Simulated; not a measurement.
**H₃ (doublet): correlated methods under varied settings at distance H1–H2 along a hydrogen transfer = 1.141 Å**

Aim: run H₃ (doublet) at one geometry under a spread of methods and options, and see what each costs and gives.

The runs use an electronic-structure code, Gaussian basis; the settings change from run to run.

4 further runs of the same task are left out: 4 that didn't finish.

## Step 1: The system

The geometry derives from fragments relaxed apart (PBE0/def2-TZVP) and kept rigid, so it is no stationary point. A hydrogen atom is moved between rigid fragments.

3 atoms, charge 0, spin multiplicity 2.

Atoms are counted from 1 here; the program's logs count them from 0.

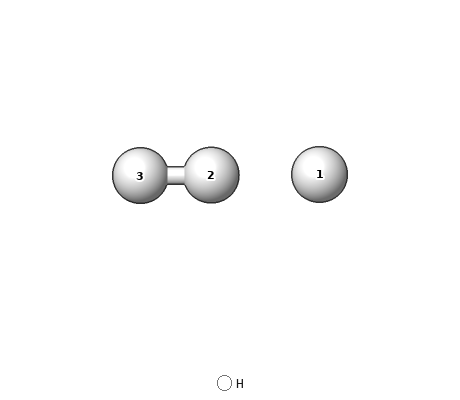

The structure; hydrogen white; atoms are numbered from 1 in the order of the file.

## Step 2: CASCI(1,4)/6-31G*

The input, in.yaml:

```yaml
crystal:
  periodic: [false, false, false]
  atoms:
    - {symbol: H, position_ang: [0.000000, 0.000000, -1.009000]}
    - {symbol: H, position_ang: [0.000000, 0.000000, 0.132000]}
    - {symbol: H, position_ang: [0.000000, 0.000000, 0.877000]}
basis:
  gaussian: {orbitals: "6-31G*"}
magnetization: {spin_polarized: false, initial_magnetization: 1}
correlation: {active_space: {window: {electrons: 1, orbitals: 4}, fixed_orbitals: true}}
output: {forces: true}
```

Run with:

```bash
$ dft run in.yaml --threads 1 --pin off --events-out ev --progress --plain --max-ram 2393MiB
```

Log:

```text
Functional definition: HF
  name "HF"
  cite "Fock, Z. Phys. 61, 126 (1930) doi:10.1007/BF01340294"
  parent pbe
  exchange = exact_x
  correlation = 0
96 factors; integrals over basis functions are off by at most 1.3e-3 eV
mean field evaluation 1: about -43.0798 eV, gradient 5.7e0 eV
mean field evaluation 2: about -43.0792 eV, gradient 5.7e0 eV
mean field evaluation 4: about -43.4806 eV, gradient 7.5e-1 eV
mean field evaluation 8: about -43.4931 eV, gradient 9.9e-7 eV
mean field -43.49311931 eV, -1.5983426539 hartree, gradient 7.6e-6 eV, S^2 0.750000; 0 other end points of the search recorded, 0 dependent functions left out
reference -43.49311931 eV, -1.5983426539 hartree; 2, 1 occupied and 4, 5 virtual orbitals, 96 factors
state -43.49311931 eV, -1.5983426539 hartree
the calculation of the forces begins
Total energy: -43.49311931 eV, -1.5983426539 hartree
Atom 0 at     0.000000     0.000000    -1.009000 Å, force    -0.000000    -0.000000    -1.671974 eV/Å
Atom 1 at     0.000000     0.000000     0.132000 Å, force     0.000000     0.000000     1.047430 eV/Å
Atom 2 at     0.000000     0.000000     0.877000 Å, force    -0.000000    -0.000000     0.624544 eV/Å
Dipole moment:     0.000000     0.000000     0.034292 e Å
```

Run time: 0.06 s. Hardware: 1 thread of Arm Neoverse V1, shared host.

From the report: 4 determinants; active occupations 1.00, 0.00, 0.00, 0.00. With so small a space the active step adds no correlation: the energy is the mean field's.

## Step 3: CCSD(T) on UHF/6-31G*

The input, in.yaml:

```yaml
crystal:
  periodic: [false, false, false]
  atoms:
    - {symbol: H, position_ang: [0.000000, 0.000000, -1.009000]}
    - {symbol: H, position_ang: [0.000000, 0.000000, 0.132000]}
    - {symbol: H, position_ang: [0.000000, 0.000000, 0.877000]}
basis:
  gaussian: {orbitals: "6-31G*"}
magnetization: {spin_polarized: true, initial_magnetization: 1}
correlation: {method: ccsd_t, electrons: outside_noble_gas, diis_vectors: 2}
accuracy: high
output: {forces: true}
```

Launched as before.

Log, cut to the lines that bear on the results:

```text
Functional definition: HF
  name "HF"
  cite "Fock, Z. Phys. 61, 126 (1930) doi:10.1007/BF01340294"
  parent pbe
[...]
116 factors; integrals over basis functions are off by at most 9.0e-9 eV
[...]
mean field -43.59562632 eV, -1.6021097170 hartree, gradient 1.5e-8 eV, S^2 0.764307; 1 other end points of the search recorded, 0 dependent functions left out
reference -43.59562632 eV, -1.6021097170 hartree; 2, 1 occupied and 4, 5 virtual orbitals, 116 factors
second order -0.49022600 eV of doubles, -0.00000000 eV of singles
cycle   1  -0.63426901 eV  change   -1.4e-1 eV  update   2.9e-2
[...]
cycle  24  -0.72526315 eV  change   2.8e-10 eV  update  8.3e-11
perturbative correction -0.00160564 eV, -0.0000590062 hartree
[...]
Total energy: -44.32249511 eV, -1.6288216523 hartree
Atom 0 at     0.000000     0.000000    -1.009000 Å, force    -0.000000    -0.000000    -1.124670 eV/Å
Atom 1 at     0.000000     0.000000     0.132000 Å, force    -0.000000    -0.000000    -0.452791 eV/Å
Atom 2 at     0.000000     0.000000     0.877000 Å, force    -0.000000    -0.000000     1.577460 eV/Å
Dipole moment:     0.000000     0.000000     0.042669 e Å
```

Run time: 0.15 s. Hardware: 1 thread of Arm Neoverse V1, shared host.

From the report: ⟨S²⟩ of the determinant 0.764 (pure doublet: 0.75); correlation -0.7269 eV; T1 0.012; largest double amplitude 0.07.

## Step 4: NEVPT4(SD)(3,3)/cc-pVDZ

The input, in.yaml:

```yaml
crystal:
  periodic: [false, false, false]
  atoms:
    - {symbol: H, position_ang: [0.000000, 0.000000, -1.009000]}
    - {symbol: H, position_ang: [0.000000, 0.000000, 0.132000]}
    - {symbol: H, position_ang: [0.000000, 0.000000, 0.877000]}
basis:
  gaussian: {orbitals: cc-pVDZ}
magnetization: {spin_polarized: false, initial_magnetization: 1}
hamiltonian: {pseudopotentials: {relativity: none}}
correlation: {method: fic_nevpt4_sd, electrons: valence, active_space: {window: {electrons: 3, orbitals: 3}}}
accuracy: high
```

Launched as before.

Log:

```text
Functional definition: HF
  name "HF"
  cite "Fock, Z. Phys. 61, 126 (1930) doi:10.1007/BF01340294"
  parent pbe
  exchange = exact_x
  correlation = 0
217 factors; integrals over basis functions are off by at most 8.5e-9 eV
mean field evaluation 1: about -43.1014 eV, gradient 5.9e0 eV
mean field evaluation 2: about -43.1010 eV, gradient 5.9e0 eV
mean field evaluation 4: about -43.5511 eV, gradient 8.0e-1 eV
mean field evaluation 8: about -43.5666 eV, gradient 6.1e-5 eV
mean field -43.56656844 eV, -1.6010418597 hartree, gradient 2.5e-8 eV, S^2 0.750000; 0 other end points of the search recorded, 0 dependent functions left out
reference -43.56656844 eV, -1.6010418597 hartree; 2, 1 occupied and 13, 14 virtual orbitals, 217 factors
state -44.12086067 eV, -1.6214117234 hartree
state -44.12086067 eV, -1.6214117234 hartree; corrected -44.76249680 eV, -1.6449914164 hartree
Total energy: -44.76249680 eV, -1.6449914164 hartree
```

It took 0.12 s on 1 thread of Arm Neoverse V1, shared host.

From the report: 9 determinants; active occupations 1.98, 1.00, 0.02.

## Step 5: NEVPT4(SD)(1,6)/cc-pVDZ

The input, in.yaml:

```yaml
crystal:
  periodic: [false, false, false]
  atoms:
    - {symbol: H, position_ang: [0.000000, 0.000000, -1.009000]}
    - {symbol: H, position_ang: [0.000000, 0.000000, 0.132000]}
    - {symbol: H, position_ang: [0.000000, 0.000000, 0.877000]}
basis:
  gaussian: {orbitals: cc-pVDZ, fitting: {mean_field: def2-universal-jkfit}, point_charges: [{charge: 0.50, position_ang: [3.039, -0.333, -0.290]}]}
magnetization: {spin_polarized: false, initial_magnetization: 1}
correlation: {method: fic_nevpt4_sd, electrons: outside_noble_gas, active_space: {window: {electrons: 1, orbitals: 6}}}
```

Same command.

Log:

```text
Functional definition: HF
  name "HF"
  cite "Fock, Z. Phys. 61, 126 (1930) doi:10.1007/BF01340294"
  parent pbe
  exchange = exact_x
  correlation = 0
54 factors; integrals over basis functions are off by at most 5.2e-1 eV
mean field evaluation 1: about -43.1082 eV, gradient 5.9e0 eV
mean field evaluation 2: about -43.4617 eV, gradient 2.0e0 eV
mean field evaluation 4: about -43.5666 eV, gradient 1.1e-1 eV
mean field -43.56667796 eV, -1.6010458846 hartree, gradient 1.3e-6 eV, S^2 0.750000; 0 other end points of the search recorded, 0 dependent functions left out
reference -43.56667796 eV, -1.6010458846 hartree; 2, 1 occupied and 13, 14 virtual orbitals, 54 factors
state -43.56667796 eV, -1.6010458846 hartree
state -43.56667796 eV, -1.6010458846 hartree; corrected -44.73464056 eV, -1.6439677185 hartree
WARN: 5 active orbitals are nearly empty or full. The corrections depend on them more than the energy does, and are more stable in an active space without them
Total energy: -44.73464056 eV, -1.6439677185 hartree
```

It took 0.21 s on 1 thread of Arm Neoverse V1, shared host.

From the report: 6 determinants; active occupations 1.00, 0.00, 0.00, 0.00, 0.00, 0.00. The report marks this result as in doubt.

## Step 6: CCSD/def2-SVPD

The input, in.yaml:

```yaml
crystal:
  periodic: [false, false, false]
  atoms:
    - {symbol: H, position_ang: [0.000000, 0.000000, -1.009000]}
    - {symbol: H, position_ang: [0.000000, 0.000000, 0.132000]}
    - {symbol: H, position_ang: [0.000000, 0.000000, 0.877000]}
basis:
  gaussian: {orbitals: def2-SVPD}
magnetization: {spin_polarized: false, initial_magnetization: 1}
hamiltonian: {xc: {name: B3LYP}}
correlation: {method: ccsd, electrons: outside_noble_gas, diis_vectors: 4}
scf: {lower_state_search: off}
```

The command is unchanged.

Log, cut to the lines that bear on the results:

```text
Functional definition: B3LYP
  name "B3LYP"
  cite "Stephens, Devlin, Chabalowski & Frisch, J. Phys. Chem. 98, 11623 (1994) doi:10.1021/j100096a001"
  cite "Becke, Phys. Rev. A 38, 3098 (1988) doi:10.1103/PhysRevA.38.3098"
  cite "Lee, Yang & Parr, Phys. Rev. B 37, 785 (1988) doi:10.1103/PhysRevB.37.785"
  cite "Vosko, Wilk & Nusair, Can. J. Phys. 58, 1200 (1980) doi:10.1139/p80-159"
[...]
239 factors; integrals over basis functions are off by at most 7.4e-4 eV
[...]
mean field -45.32002151 eV, -1.6654800716 hartree, gradient 2.1e-6 eV, S^2 0.750000; 0 other end points of the search recorded, 0 dependent functions left out
reference -43.47904712 eV, -1.5978255106 hartree; 2, 1 occupied and 22, 23 virtual orbitals, 239 factors
second order -0.96369095 eV of doubles, -0.11600550 eV of singles
cycle   1  -1.27935037 eV  change   -2.0e-1 eV  update   2.9e-2
[...]
cycle  10  -1.35341891 eV  change    2.2e-6 eV  update   8.8e-7
Total energy: -44.83246604 eV, -1.6475627384 hartree
Checks for a lower state left out: stability, starts, cluster_reference, orbital_swaps, neighbouring_geometries, increment
```

It took 0.27 s on 1 thread of Arm Neoverse V1, shared host.

From the report: correlation -1.3534 eV; T1 0.027; largest double amplitude 0.04. The orbitals are Kohn-Sham ones, so correlation energy and T1 don't compare with those on Hartree-Fock orbitals.

## Step 7: HF/x2c-TZVPPall

The input, in.yaml:

```yaml
crystal:
  periodic: [false, false, false]
  atoms:
    - {symbol: H, position_ang: [0.000000, 0.000000, -1.009000]}
    - {symbol: H, position_ang: [0.000000, 0.000000, 0.132000]}
    - {symbol: H, position_ang: [0.000000, 0.000000, 0.877000]}
basis:
  gaussian: {orbitals: x2c-TZVPPall}
magnetization: {spin_polarized: true, initial_magnetization: 1}
hamiltonian: {xc: hf}
output: {orbitals: {seedname: orbitals}}
```

The command is unchanged.

Log:

```text
Functional definition: HF
  name "HF"
  cite "Fock, Z. Phys. 61, 126 (1930) doi:10.1007/BF01340294"
  parent pbe
  exchange = exact_x
  correlation = 0
177 factors; their error is unknown
mean field evaluation 1: about -43.2852 eV, gradient 5.8e0 eV
mean field evaluation 2: about -43.6938 eV, gradient 2.5e0 eV
mean field evaluation 4: about -43.8046 eV, gradient 2.0e-1 eV
mean field evaluation 8: about -43.8049 eV, gradient 3.4e-4 eV
mean field -43.80487408 eV, -1.6097994305 hartree, gradient 2.0e-5 eV, S^2 0.764424; 0 other end points of the search recorded, 0 dependent functions left out
reference -43.80487408 eV, -1.6097994305 hartree; 2, 1 occupied and 40, 41 virtual orbitals, 177 factors
Total energy: -43.80487408 eV, -1.6097994305 hartree
Relativity: scalar
```

Run time: 0.09 s. Hardware: 1 thread of Arm Neoverse V1, shared host.

From the report: ⟨S²⟩ of the determinant 0.764 (pure doublet: 0.75).

## Step 8: CCSD on ROHF/cc-pVDZ

The input, in.yaml:

```yaml
crystal:
  periodic: [false, false, false]
  atoms:
    - {symbol: H, position_ang: [0.000000, 0.000000, -1.009000]}
    - {symbol: H, position_ang: [0.000000, 0.000000, 0.132000]}
    - {symbol: H, position_ang: [0.000000, 0.000000, 0.877000]}
basis:
  gaussian: {orbitals: cc-pVDZ}
magnetization: {spin_polarized: false, initial_magnetization: 1}
correlation: {method: ccsd, electrons: outside_noble_gas}
```

Launched as before.

Log, cut to the lines that bear on the results:

```text
Functional definition: HF
  name "HF"
  cite "Fock, Z. Phys. 61, 126 (1930) doi:10.1007/BF01340294"
  parent pbe
[...]
128 factors; integrals over basis functions are off by at most 9.1e-4 eV
[...]
mean field -43.56657955 eV, -1.6010422679 hartree, gradient 1.4e-6 eV, S^2 0.750000; 0 other end points of the search recorded, 0 dependent functions left out
reference -43.56657955 eV, -1.6010422679 hartree; 2, 1 occupied and 13, 14 virtual orbitals, 128 factors
second order -0.87419712 eV of doubles, -0.04762243 eV of singles
cycle   1  -1.12045643 eV  change   -2.0e-1 eV  update   3.3e-2
[...]
cycle  10  -1.21870597 eV  change    5.8e-7 eV  update   3.7e-7
Total energy: -44.78528552 eV, -1.6458288862 hartree
```

Wall time 0.15 s (1 thread of Arm Neoverse V1, shared host).

From the report: correlation -1.2187 eV; T1 0.032; largest double amplitude 0.05.

## Step 9: BCCD on ROHF/pcseg-2

in.yaml: that of step 8 with these lines changed.

```diff
@@ -7,4 +7,5 @@
 basis:
-  gaussian: {orbitals: cc-pVDZ}
+  gaussian: {orbitals: pcseg-2}
 magnetization: {spin_polarized: false, initial_magnetization: 1}
-correlation: {method: ccsd, electrons: outside_noble_gas}
+correlation: {method: bccd, electrons: valence, diis_vectors: 4}
+output: {forces: true}
```

Launched as before.

Log, cut to the lines that bear on the results:

```text
Functional definition: HF
  name "HF"
  cite "Fock, Z. Phys. 61, 126 (1930) doi:10.1007/BF01340294"
  parent pbe
[...]
216 factors; integrals over basis functions are off by at most 1.2e-3 eV
[...]
mean field -43.71132045 eV, -1.6063613980 hartree, gradient 2.2e-6 eV, S^2 0.750000; 0 other end points of the search recorded, 0 dependent functions left out
reference -43.71132045 eV, -1.6063613980 hartree; 2, 1 occupied and 40, 41 virtual orbitals, 216 factors
second order -1.04793945 eV of doubles, -0.04810583 eV of singles
cycle   1  -1.29056083 eV  change   -1.9e-1 eV  update   3.5e-2
[...]
cycle  11  -1.38089224 eV  change   -5.9e-7 eV  update   9.9e-7
[...]
Total energy: -45.09221269 eV, -1.6571082519 hartree
Atom 0 at     0.000000     0.000000    -1.009000 Å, force     0.000000    -0.000000    -0.841541 eV/Å
Atom 1 at     0.000000     0.000000     0.132000 Å, force    -0.000000     0.000000    -0.646297 eV/Å
Atom 2 at     0.000000     0.000000     0.877000 Å, force     0.000000    -0.000000     1.487838 eV/Å
Dipole moment:     0.000000     0.000000     0.043348 e Å
```

It took 0.99 s on 1 thread of Arm Neoverse V1, shared host.

From the report: correlation -1.3809 eV; largest double amplitude 0.05.

## Step 10: The runs in one table

 † marks a result that the program doubts.

```
                                            level         correlated  functions  energy (eV)    time
                                CASCI(1,4)/6-31G*                             6     -43.4931  0.06 s
                            CCSD(T) on UHF/6-31G*  outside noble gas          6     -44.3225  0.15 s
                          NEVPT4(SD)(3,3)/cc-pVDZ            valence         15     -44.7625  0.12 s
NEVPT4(SD)(1,6)/cc-pVDZ (beside a point charge) †  outside noble gas         15     -44.7346  0.21 s
               CCSD/def2-SVPD (on B3LYP orbitals)  outside noble gas         24     -44.8325  0.27 s
                                  HF/x2c-TZVPPall                            42     -43.8049  0.09 s
                             CCSD on ROHF/cc-pVDZ  outside noble gas         15     -44.7853  0.15 s
                             BCCD on ROHF/pcseg-2            valence         42     -45.0922  0.99 s
```

## Step 11: What came out

```
quantity                         value
    runs                             8
quickest     CASCI(1,4)/6-31G*, 0.06 s
 slowest  BCCD on ROHF/pcseg-2, 0.99 s
```

What this shows: Total energies in different bases, with other cores or another treatment of relativity can't be set against each other. BCCD on ROHF/pcseg-2 took 16 times as long as CASCI(1,4)/6-31G*; the jobs differ in more than the method.
